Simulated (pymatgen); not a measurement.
# Neutron powder lines of Ba₂IrO₄

Ba₂IrO₄ is tetragonal, space group I4/mmm (No. 139). This is a computed pattern, not a measured one: kinematic neutron intensities for neutrons of 2.41 Å from 5° to 80°, with the atoms at rest, nuclear scattering alone. Lines under 2 % of the strongest are left out.

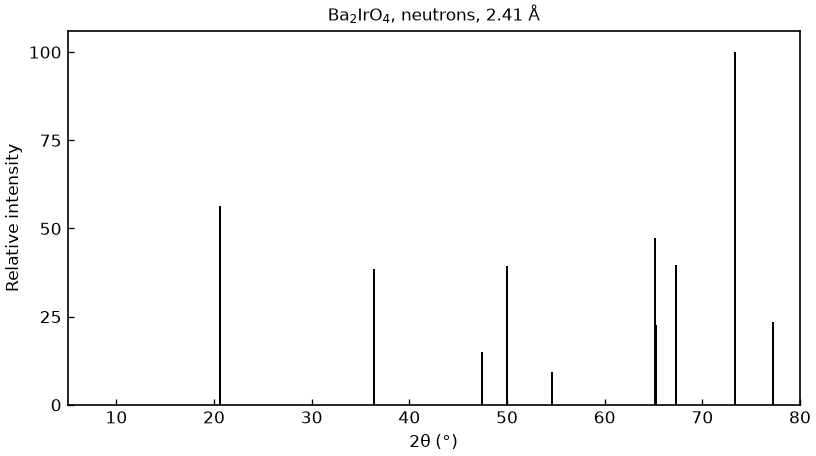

## Questions

1. What d belongs to the highest line, at 2θ = 73.39°?
2. Where would the line at 20.66° stand with neutrons of 1.15 Å?
3. (200) stands at 73.39° and (002) at 20.66°. What are a and c of this tetragonal cell?

## Answers

1. d = λ / (2 sin θ) = 2.4100 / (2 × sin 36.695°) = 2.017 Å; the planes are (200).
2. The spacing stays at 6.718 Å, so sin θ = 1.15 / (2 × 6.718) = 0.0856 and 2θ = 9.8°.
3. (200) gives a = d√(h² + k²) = 2.017 × 2.000 = 4.03 Å; (002) gives c = 2d = 2 × 6.718 = 13.44 Å.

Cost of the run (pymatgen, neutron powder pattern, Ba2IrO4): 4.3 s of wall time on 1 thread of AMD EPYC 7R43 (Zen 3), shared host.
